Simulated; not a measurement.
**AlHO (singlet): wB97M-V, B2PLYP, RKS PBE0 over a scan of the scale of all distances, 6-31G**

How well do these functionals follow the top wave-function level for AlHO (singlet) over a scan of the scale of all distances?

Computed with an electronic-structure code, Gaussian basis. Level: 6-31G, all electrons in the functionals, frozen cores in the correlation of double hybrids and RPA.

The runs, in order: wB97M-V, B2PLYP, RKS PBE0, at 0.895; 1.000; 1.117; 1.324; 1.482; 1.756; 2.040; 2.364 (not every functional at every point).

27 further runs of the same task are left out: 18 for a known fault of the program, 5 that didn't finish, 4 set aside as unsound or not needed.

### Step 1. The system

The geometry derives from a PBE0/def2-TZVP stationary point (not a proven minimum). All distances are scaled together.

3 atoms, charge 0, spin multiplicity 1.

Atoms are counted from 1 here; the program's logs count them from 0.

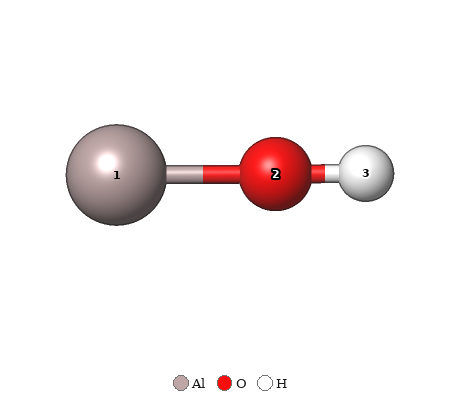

The structure; aluminium light grey, oxygen red, hydrogen white; atoms are numbered from 1 in the order of the file.

Coordinates:

```xyz
3
charge 0, multiplicity 1
Al    0.0000    0.0000    1.4330
O     0.0000    0.0000   -0.2415
H     0.0000    0.0000   -1.1915
```

No dispersion term is added; wB97M-V holds VV10 nonlocal correlation.

The geometry shown and the zero of energy belong to the point 1.000. The yardstick, FCI, and other wave-function levels (R restricted, U unrestricted, valence and pair active spaces) come from earlier runs.

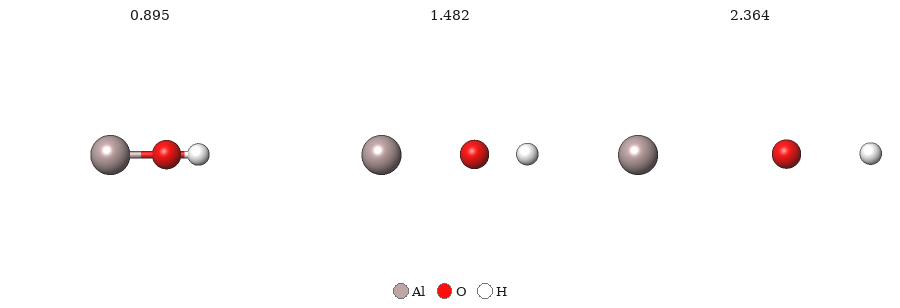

Three points of the scan; sticks are drawn by distance.

### Step 2. wB97M-V, 0.895

File in.yaml:

```yaml
crystal:
  periodic: [false, false, false]
  atoms:
    - {symbol: Al, position_ang: [0.000000, 0.000000, 1.282528]}
    - {symbol: O, position_ang: [0.000000, 0.000000, -0.216123]}
    - {symbol: H, position_ang: [0.000000, 0.000000, -1.066405]}
basis:
  gaussian: {orbitals: 6-31G}
hamiltonian: {xc: {name: wB97M-V}}
output: {orbitals: {seedname: orbitals}}
```

Run with:

```bash
$ dft run in.yaml --threads 1 --pin off --events-out ev --progress --plain --max-ram 2393MiB
```

The log of the run, cut to the lines that bear on the results:

```text
Functional definition: wB97M-V
  name "wB97M-V"
  cite "Mardirossian & Head-Gordon, J. Chem. Phys. 144, 214110 (2016) doi:10.1063/1.4952647"
  cite "Becke, J. Chem. Phys. 107, 8554 (1997) doi:10.1063/1.475007"
  cite "Vydrov & Van Voorhis, J. Chem. Phys. 133, 244103 (2010) doi:10.1063/1.3521275"
  # Of w^i u^j: cxij and so on, Table III.
[...]
  gx(w, u) = 1 - cx + cx01*u + cx10*w
  gss(w, u) = css00 + css04*u^4 + css10*w + css20*w^2 + css43*w^4*u^3
  gos(w, u) = cos00 + cos10*w + (cos20 + cos21*u)*w^2 + (cos60 + cos61*u)*w^6
[...]
      + integral(e_c_pw_mod_opposite_spin*gos(b97_w_opposite, b97_u_opposite)) + vv10(b, c)
248 factors; integrals over basis functions are off by at most 4.0e-4 eV
120 factors; integrals over basis functions are off by at most 2.7e-6 eV
[...]
mean field -8657.76472770 eV, -318.1669852994 hartree, gradient 1.5e-5 eV, S^2 0.000000; 0 other end points of the search recorded, 0 dependent functions left out
reference -8657.76476149 eV, -318.1669865411 hartree; 11, 11 occupied and 13, 13 virtual orbitals, 248 factors
Total energy: -8657.76476149 eV, -318.1669865411 hartree
```

Run time: 2 s. Hardware: 1 thread of AMD EPYC 7R43, shared host.

### Step 3. wB97M-V, 1.000

File in.yaml:

```yaml
crystal:
  periodic: [false, false, false]
  atoms:
    - {symbol: Al, position_ang: [0.000000, 0.000000, 1.432992]}
    - {symbol: O, position_ang: [0.000000, 0.000000, -0.241478]}
    - {symbol: H, position_ang: [0.000000, 0.000000, -1.191514]}
basis:
  gaussian: {orbitals: 6-31G}
hamiltonian: {xc: {name: wB97M-V}}
output: {forces: true, orbitals: {seedname: orbitals}}
```

The command is unchanged.

The log of the run, cut to the lines that bear on the results:

```text
Functional definition: wB97M-V
  name "wB97M-V"
  cite "Mardirossian & Head-Gordon, J. Chem. Phys. 144, 214110 (2016) doi:10.1063/1.4952647"
  cite "Becke, J. Chem. Phys. 107, 8554 (1997) doi:10.1063/1.475007"
  cite "Vydrov & Van Voorhis, J. Chem. Phys. 133, 244103 (2010) doi:10.1063/1.3521275"
  # Of w^i u^j: cxij and so on, Table III.
[...]
  gx(w, u) = 1 - cx + cx01*u + cx10*w
[...]
reference -8658.97323994 eV, -318.2113973048 hartree; 11, 11 occupied and 13, 13 virtual orbitals, 246 factors
Total energy: -8658.97323994 eV, -318.2113973048 hartree
Atom 0 at     0.000000     0.000000     1.432992 Å, force    -0.000000    -0.000000     0.962227 eV/Å
Atom 1 at     0.000000     0.000000    -0.241478 Å, force    -0.000000     0.000000    -0.633125 eV/Å
Atom 2 at     0.000000     0.000000    -1.191514 Å, force     0.000000     0.000000    -0.329102 eV/Å
Dipole moment:    -0.000000     0.000000    -0.280362 e Å
```

It took 2.2 s on 1 thread of AMD EPYC 7R43, shared host.

### Step 4. wB97M-V, 1.117

File in.yaml:

```yaml
crystal:
  periodic: [false, false, false]
  atoms:
    - {symbol: Al, position_ang: [0.000000, 0.000000, 1.600652]}
    - {symbol: O, position_ang: [0.000000, 0.000000, -0.269731]}
    - {symbol: H, position_ang: [0.000000, 0.000000, -1.330921]}
basis:
  gaussian: {orbitals: 6-31G}
hamiltonian: {xc: {name: wB97M-V}}
output: {forces: true, orbitals: {seedname: orbitals}}
```

Same command.

The log of the run:

```text
Functional definition: wB97M-V
  name "wB97M-V"
  cite "Mardirossian & Head-Gordon, J. Chem. Phys. 144, 214110 (2016) doi:10.1063/1.4952647"
  cite "Becke, J. Chem. Phys. 107, 8554 (1997) doi:10.1063/1.475007"
  cite "Vydrov & Van Voorhis, J. Chem. Phys. 133, 244103 (2010) doi:10.1063/1.3521275"
  # Of w^i u^j: cxij and so on, Table III.
  parameter omega = 0.3/bohr
  parameter cx = 0.15
  parameter cx01 = 1.007
  parameter cx10 = 0.259
  parameter css00 = 0.443
  parameter css04 = -1.437
  parameter css10 = -4.535
  parameter css20 = -3.390
  parameter css43 = 4.278
  parameter cos00 = 1.000
  parameter cos10 = 1.358
  parameter cos20 = 2.924
  parameter cos21 = -8.812
  parameter cos60 = -1.390
  parameter cos61 = 9.142
  parameter b = 6.0
  parameter c = 0.01
  gx(w, u) = 1 - cx + cx01*u + cx10*w
  gss(w, u) = css00 + css04*u^4 + css10*w + css20*w^2 + css43*w^4*u^3
  gos(w, u) = cos00 + cos10*w + (cos20 + cos21*u)*w^2 + (cos60 + cos61*u)*w^6
  exchange = spin_sum(e_x_unif_sr(omega)*gx(b97_w, b97_u_x)) + cx*exact_x_sr(omega) + exact_x_lr(omega)
  correlation = spin_sum(e_c_pw_mod_same_spin*gss(b97_w, b97_u_same))
      + integral(e_c_pw_mod_opposite_spin*gos(b97_w_opposite, b97_u_opposite)) + vv10(b, c)
245 factors; integrals over basis functions are off by at most 2.4e-4 eV
121 factors; integrals over basis functions are off by at most 4.1e-6 eV
mean field evaluation 1: about -8653.4518 eV, gradient 5.0e1 eV
mean field evaluation 2: about -8640.8146 eV, gradient 9.4e1 eV
mean field evaluation 4: about -8658.5035 eV, gradient 4.0e-1 eV
mean field evaluation 8: about -8658.5009 eV, gradient 4.1e-2 eV
mean field -8658.50087060 eV, -318.1940380517 hartree, gradient 8.1e-5 eV, S^2 0.000000; 0 other end points of the search recorded, 0 dependent functions left out
the calculation of the forces begins
reference -8658.50090438 eV, -318.1940392933 hartree; 11, 11 occupied and 13, 13 virtual orbitals, 245 factors
Total energy: -8658.50090438 eV, -318.1940392933 hartree
Atom 0 at     0.000000     0.000000     1.600652 Å, force    -0.000000    -0.000000    -2.805715 eV/Å
Atom 1 at     0.000000     0.000000    -0.269731 Å, force    -0.000000     0.000000    -1.038412 eV/Å
Atom 2 at     0.000000     0.000000    -1.330921 Å, force     0.000000     0.000000     3.844127 eV/Å
Dipole moment:     0.000000    -0.000000    -0.077779 e Å
```

Run time: 2.4 s. Hardware: 1 thread of AMD EPYC 7R43, shared host.

From 1.000: +45.6 kJ/mol.

### Step 5. wB97M-V, 1.324

File in.yaml:

```yaml
crystal:
  periodic: [false, false, false]
  atoms:
    - {symbol: Al, position_ang: [0.000000, 0.000000, 1.897281]}
    - {symbol: O, position_ang: [0.000000, 0.000000, -0.319717]}
    - {symbol: H, position_ang: [0.000000, 0.000000, -1.577565]}
basis:
  gaussian: {orbitals: 6-31G}
hamiltonian: {xc: {name: wB97M-V}}
output: {forces: true, orbitals: {seedname: orbitals}}
```

The command is unchanged.

The log of the run:

```text
Functional definition: wB97M-V
  name "wB97M-V"
  cite "Mardirossian & Head-Gordon, J. Chem. Phys. 144, 214110 (2016) doi:10.1063/1.4952647"
  cite "Becke, J. Chem. Phys. 107, 8554 (1997) doi:10.1063/1.475007"
  cite "Vydrov & Van Voorhis, J. Chem. Phys. 133, 244103 (2010) doi:10.1063/1.3521275"
  # Of w^i u^j: cxij and so on, Table III.
  parameter omega = 0.3/bohr
  parameter cx = 0.15
  parameter cx01 = 1.007
  parameter cx10 = 0.259
  parameter css00 = 0.443
  parameter css04 = -1.437
  parameter css10 = -4.535
  parameter css20 = -3.390
  parameter css43 = 4.278
  parameter cos00 = 1.000
  parameter cos10 = 1.358
  parameter cos20 = 2.924
  parameter cos21 = -8.812
  parameter cos60 = -1.390
  parameter cos61 = 9.142
  parameter b = 6.0
  parameter c = 0.01
  gx(w, u) = 1 - cx + cx01*u + cx10*w
  gss(w, u) = css00 + css04*u^4 + css10*w + css20*w^2 + css43*w^4*u^3
  gos(w, u) = cos00 + cos10*w + (cos20 + cos21*u)*w^2 + (cos60 + cos61*u)*w^6
  exchange = spin_sum(e_x_unif_sr(omega)*gx(b97_w, b97_u_x)) + cx*exact_x_sr(omega) + exact_x_lr(omega)
  correlation = spin_sum(e_c_pw_mod_same_spin*gss(b97_w, b97_u_same))
      + integral(e_c_pw_mod_opposite_spin*gos(b97_w_opposite, b97_u_opposite)) + vv10(b, c)
245 factors; integrals over basis functions are off by at most 2.5e-4 eV
121 factors; integrals over basis functions are off by at most 6.9e-6 eV
mean field evaluation 1: about -8649.6811 eV, gradient 5.4e1 eV
mean field evaluation 2: about -8581.4913 eV, gradient 1.6e2 eV
mean field evaluation 4: about -8656.1817 eV, gradient 8.2e-1 eV
mean field evaluation 8: about -8656.1819 eV, gradient 7.1e-3 eV
mean field -8656.18187248 eV, -318.1088164430 hartree, gradient 1.7e-5 eV, S^2 0.000000; 0 other end points of the search recorded, 0 dependent functions left out
the calculation of the forces begins
reference -8656.18190685 eV, -318.1088177058 hartree; 11, 11 occupied and 13, 13 virtual orbitals, 245 factors
Total energy: -8656.18190685 eV, -318.1088177058 hartree
Atom 0 at     0.000000     0.000000     1.897281 Å, force    -0.000000     0.000000    -4.017229 eV/Å
Atom 1 at     0.000000     0.000000    -0.319717 Å, force     0.000000    -0.000000    -1.917435 eV/Å
Atom 2 at     0.000000     0.000000    -1.577565 Å, force    -0.000000    -0.000000     5.934664 eV/Å
Dipole moment:     0.000000    -0.000000     0.377069 e Å
```

It took 2.9 s on 1 thread of AMD EPYC 7R43, shared host.

From 1.000: +269.3 kJ/mol.

### Step 6. wB97M-V, 1.482

File in.yaml:

```yaml
crystal:
  periodic: [false, false, false]
  atoms:
    - {symbol: Al, position_ang: [0.000000, 0.000000, 2.123694]}
    - {symbol: O, position_ang: [0.000000, 0.000000, -0.357870]}
    - {symbol: H, position_ang: [0.000000, 0.000000, -1.765824]}
basis:
  gaussian: {orbitals: 6-31G}
magnetization: {spin_polarized: true, initial_magnetization: 0}
hamiltonian: {xc: {name: wB97M-V}}
output: {orbitals: {seedname: orbitals}}
```

Same command.

The log of the run:

```text
Functional definition: wB97M-V
  name "wB97M-V"
  cite "Mardirossian & Head-Gordon, J. Chem. Phys. 144, 214110 (2016) doi:10.1063/1.4952647"
  cite "Becke, J. Chem. Phys. 107, 8554 (1997) doi:10.1063/1.475007"
  cite "Vydrov & Van Voorhis, J. Chem. Phys. 133, 244103 (2010) doi:10.1063/1.3521275"
  # Of w^i u^j: cxij and so on, Table III.
  parameter omega = 0.3/bohr
  parameter cx = 0.15
  parameter cx01 = 1.007
  parameter cx10 = 0.259
  parameter css00 = 0.443
  parameter css04 = -1.437
  parameter css10 = -4.535
  parameter css20 = -3.390
  parameter css43 = 4.278
  parameter cos00 = 1.000
  parameter cos10 = 1.358
  parameter cos20 = 2.924
  parameter cos21 = -8.812
  parameter cos60 = -1.390
  parameter cos61 = 9.142
  parameter b = 6.0
  parameter c = 0.01
  gx(w, u) = 1 - cx + cx01*u + cx10*w
  gss(w, u) = css00 + css04*u^4 + css10*w + css20*w^2 + css43*w^4*u^3
  gos(w, u) = cos00 + cos10*w + (cos20 + cos21*u)*w^2 + (cos60 + cos61*u)*w^6
  exchange = spin_sum(e_x_unif_sr(omega)*gx(b97_w, b97_u_x)) + cx*exact_x_sr(omega) + exact_x_lr(omega)
  correlation = spin_sum(e_c_pw_mod_same_spin*gss(b97_w, b97_u_same))
      + integral(e_c_pw_mod_opposite_spin*gos(b97_w_opposite, b97_u_opposite)) + vv10(b, c)
245 factors; integrals over basis functions are off by at most 3.1e-4 eV
121 factors; integrals over basis functions are off by at most 8.3e-6 eV
mean field evaluation 1: about -8646.3780 eV, gradient 4.1e1 eV
mean field evaluation 2: about -8532.2254 eV, gradient 1.1e2 eV
mean field evaluation 4: about -8654.1057 eV, gradient 5.4e0 eV
mean field evaluation 8: about -8654.2743 eV, gradient 1.4e-1 eV
mean field evaluation 16: about -8654.2745 eV, gradient 6.1e-5 eV
mean field -8654.27454273 eV, -318.0387233675 hartree, gradient 6.1e-5 eV, S^2 0.000000; 0 other end points of the search recorded, 0 dependent functions left out
reference -8654.27457728 eV, -318.0387246371 hartree; 11, 11 occupied and 13, 13 virtual orbitals, 245 factors
Total energy: -8654.27457728 eV, -318.0387246371 hartree
```

Wall time 3.9 s (1 thread of AMD EPYC 7R43, shared host).

From the report: ⟨S²⟩ of the determinant 0.000 (pure singlet: 0.00).

From 1.000: +453.4 kJ/mol.

### Step 7. wB97M-V, 1.756

File in.yaml:

```yaml
crystal:
  periodic: [false, false, false]
  atoms:
    - {symbol: Al, position_ang: [0.000000, 0.000000, 2.516334]}
    - {symbol: O, position_ang: [0.000000, 0.000000, -0.424035]}
    - {symbol: H, position_ang: [0.000000, 0.000000, -2.092299]}
basis:
  gaussian: {orbitals: 6-31G}
magnetization: {spin_polarized: true, initial_magnetization: 0}
hamiltonian: {xc: {name: wB97M-V}}
output: {forces: true, orbitals: {seedname: orbitals}}
```

The command is unchanged.

The log of the run:

```text
Functional definition: wB97M-V
  name "wB97M-V"
  cite "Mardirossian & Head-Gordon, J. Chem. Phys. 144, 214110 (2016) doi:10.1063/1.4952647"
  cite "Becke, J. Chem. Phys. 107, 8554 (1997) doi:10.1063/1.475007"
  cite "Vydrov & Van Voorhis, J. Chem. Phys. 133, 244103 (2010) doi:10.1063/1.3521275"
  # Of w^i u^j: cxij and so on, Table III.
  parameter omega = 0.3/bohr
  parameter cx = 0.15
  parameter cx01 = 1.007
  parameter cx10 = 0.259
  parameter css00 = 0.443
  parameter css04 = -1.437
  parameter css10 = -4.535
  parameter css20 = -3.390
  parameter css43 = 4.278
  parameter cos00 = 1.000
  parameter cos10 = 1.358
  parameter cos20 = 2.924
  parameter cos21 = -8.812
  parameter cos60 = -1.390
  parameter cos61 = 9.142
  parameter b = 6.0
  parameter c = 0.01
  gx(w, u) = 1 - cx + cx01*u + cx10*w
  gss(w, u) = css00 + css04*u^4 + css10*w + css20*w^2 + css43*w^4*u^3
  gos(w, u) = cos00 + cos10*w + (cos20 + cos21*u)*w^2 + (cos60 + cos61*u)*w^6
  exchange = spin_sum(e_x_unif_sr(omega)*gx(b97_w, b97_u_x)) + cx*exact_x_sr(omega) + exact_x_lr(omega)
  correlation = spin_sum(e_c_pw_mod_same_spin*gss(b97_w, b97_u_same))
      + integral(e_c_pw_mod_opposite_spin*gos(b97_w_opposite, b97_u_opposite)) + vv10(b, c)
245 factors; integrals over basis functions are off by at most 3.1e-4 eV
121 factors; integrals over basis functions are off by at most 1.2e-5 eV
mean field evaluation 1: about -8640.7743 eV, gradient 4.6e1 eV
mean field evaluation 2: about -8500.3020 eV, gradient 1.0e2 eV
mean field evaluation 4: about -8650.2187 eV, gradient 1.5e1 eV
mean field evaluation 8: about -8651.4549 eV, gradient 9.9e-1 eV
mean field evaluation 16: about -8651.4635 eV, gradient 1.9e-5 eV
mean field evaluation 32: about -8651.4646 eV, gradient 1.5e-5 eV
mean field evaluation 64: about -8651.4646 eV, gradient 4.6e-6 eV
mean field -8651.46463061 eV, -317.9354610017 hartree, gradient 4.6e-6 eV, S^2 0.058598; 6 other end points of the search recorded, 0 dependent functions left out
the calculation of the forces begins
reference -8651.46466658 eV, -317.9354623234 hartree; 11, 11 occupied and 13, 13 virtual orbitals, 245 factors
Total energy: -8651.46466658 eV, -317.9354623234 hartree
Atom 0 at     0.000000     0.000000     2.516334 Å, force    -0.000000    -0.000000    -2.492062 eV/Å
Atom 1 at     0.000000     0.000000    -0.424035 Å, force     0.000000     0.000000    -2.306807 eV/Å
Atom 2 at     0.000000     0.000000    -2.092299 Å, force    -0.000000     0.000000     4.798869 eV/Å
Dipole moment:    -0.000000    -0.000000     1.409091 e Å
```

Run time: 13 s. Hardware: 1 thread of AMD EPYC 7R43, shared host.

From the report: ⟨S²⟩ of the determinant 0.059 (pure singlet: 0.00).

From 1.000: +724.5 kJ/mol.

(Continued in part 2 of 3.)
